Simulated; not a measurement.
**B3Ru2: a trial structure relaxed**

Where does this trial cell of B3Ru2 go when cell and atoms are let free?

Program: an electronic-structure code. Level of theory: DFT PBE, scalar-relativistic, plane waves, PAW. These are calculated values, not measurements.

## (1) The starting structure

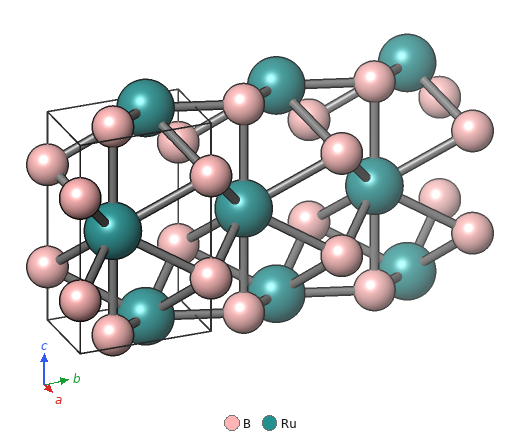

The starting structure, seen slightly off an axis (boron pink, ruthenium teal). 1×3×1 cells are drawn. Atoms on the faces are drawn again on the opposite ones.

Structure file:

```
B Ru
1.0
     3.53531    0.00000    0.00000
    -1.76766    3.06167    0.00000
     0.00000    0.00000    4.34124
B Ru
3 2
Cartesian
  0.0000 0.0000 3.2360
  0.0000 0.0000 1.1053
  1.7677 1.0206 0.0000
  1.7677 1.0206 2.1706
  0.0000 2.0411 0.0000
```

Recipe of the guess: species swapped into a database cell of Fe3Ge2 (P-6m2, No. 187), with B on the Fe sites and Ru on the Ge sites. Its size is a rough estimate.

## (2) A first look at the guess

File input.yaml:

```yaml
crystal:
  lattice:
    - [3.53531445, 0.0, 0.0]
    - [-1.76765723, 3.06167212, 0.0]
    - [0.0, 0.0, 4.34123804]
  atoms:
    - { symbol: B, position: [0.0, 0.0, 0.74540001] }
    - { symbol: B, position: [0.0, 0.0, 0.25459999] }
    - { symbol: B, position: [0.66666667, 0.33333333, 0.0] }
    - { symbol: Ru, position: [0.66666667, 0.33333333, 0.5] }
    - { symbol: Ru, position: [0.33333333, 0.66666667, 0.0] }
basis:
  ecutwfc: 420
kpoints:
  mp_grid: { grid: [6, 6, 4] }
hamiltonian:
  xc: pbe
scf:
  occupations: { method: gaussian, width: 0.1 }
  lower_state_search: "off"
output:
  forces: true
  stress: true
  eigenvalues: true
```

Launch:

```
dft run input.yaml --threads 1 --pin off --max-ram 2560MiB --backend cpu --events-out ev --progress --plain --runs-dir out
```

Standard output, shortened:

```text
Warning: RAYON_NUM_THREADS=1 ignored (pool sized by the plan → 1); use --threads N
[...]
Pseudopotentials: kind: paw
Pseudopotential: B, paw, valence charge 3, recommended cutoff 420 eV (normal), B.paw
Pseudopotential: Ru, paw, valence charge 16, recommended cutoff 420 eV (normal), Ru.paw
Functional definition: PBE
[...]
Crystal: 5 atoms, lattice volume = 46.989 Å³
Basis set: ecut = 420 eV, 921 PW (Γ), exchange–correlation on 48×48×60 points (8 copies of the dense FFT grid, shifted against one another)
Bands: 26, of which v1, the nominal top of the filled ones, is band 21 counted from 1 (20 counted from 0)
Symmetry: 12 space group operations
Space group: P-6m2 (ITA 187), of the structure as read, at distance tolerance 3.6e-5 Å
[...]
SCF converged after 7 iterations
Free energy (F): -12223.904070 eV
[...]
E sigma→0 (E₀):  -12223.901947 eV
Entropy (-TS):   -0.004246 eV (-0.849 meV/atom)
Fermi energy:    19.048127 eV
[...]
--- Forces (eV/Å), atoms counted from 1 ---
  atom   1  B     -0.00000000     0.00000000    -0.71693867
  atom   2  B     -0.00000000     0.00000000     0.71693867
  atom   3  B     -0.00000000     0.00000000    -0.00000000
  atom   4  Ru     0.00000000    -0.00000000     0.00000000
  atom   5  Ru    -0.00000000     0.00000000    -0.00000000
[...]
--- Stress (GPa, compression-positive) ---
        7.424527      -0.000000      -0.000000
       -0.000000       7.424527       0.000000
       -0.000000       0.000000      -6.397688
  P = ⅓ Tr σ = 2.8171 GPa (28.171 kbar)
--- Band table (eV; the first three rows and the last of 21) ---
[... band rows left out ...]
[...]
```

Run time: 5.2 s. Hardware: 1 thread of Intel Xeon at 2.50GHz (Skylake/Cascade Lake), shared host; peak memory 0.34 GiB.

The probe gives pressure 2.8 GPa, largest force 0.72 eV/Å, gap on this mesh none (metal). A guess like this is first relaxed loosely on the coarse mesh.

(Part 1 of 4 ends here.)
